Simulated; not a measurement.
# Electron bands of TiS₂

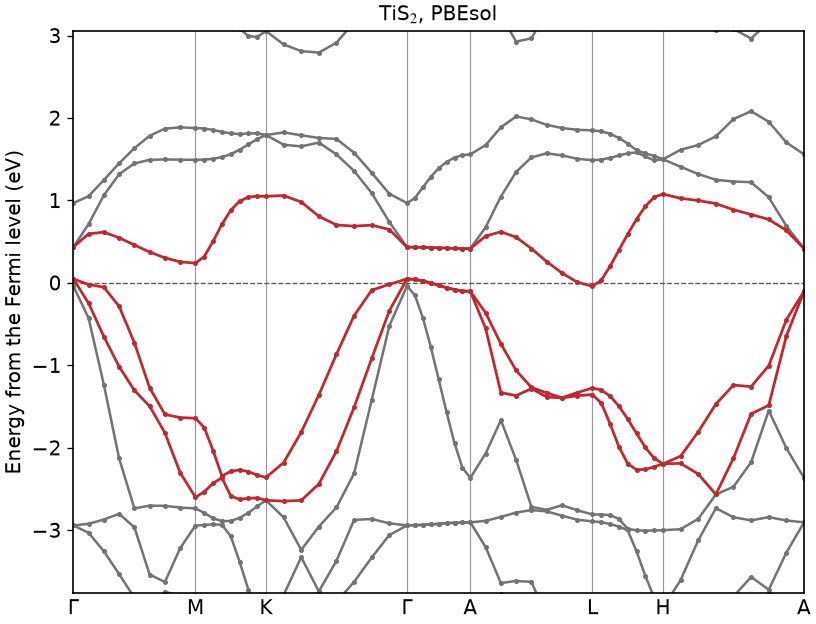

TiS₂ (space group P3̄m1, No. 164); a = 3.412 Å and c = 5.695 Å. These bands were computed with PBEsol (a plane-wave cutoff of 420 eV and 15 × 15 × 8 k-points). Dots are the computed points. Zero is the Fermi level.

Three bands cross the Fermi level on these lines, so there is no gap. The bands overlap by only 0.09 eV, and PBEsol tends to make gaps too small, so the real material may have a small gap. The lowest of them runs from −2.65 eV between K and Γ (about 13 % of the way from K) to 0.05 eV at Γ. Another, higher up, runs from −2.36 eV at K to 0.05 eV at Γ.

Run times and hardware (PBEsol, TiS2, 3 atoms, k-mesh 15×15×8, cutoff 420 eV), all on 4 threads of Arm Neoverse V2, shared host:

| run | dense mesh | wall time |
| --- | --- | --- |
| SCF | – | 2.4 s |
| SCF, dense-mesh levels and bands, from a saved state | 18×18×8 | 4.5 s |
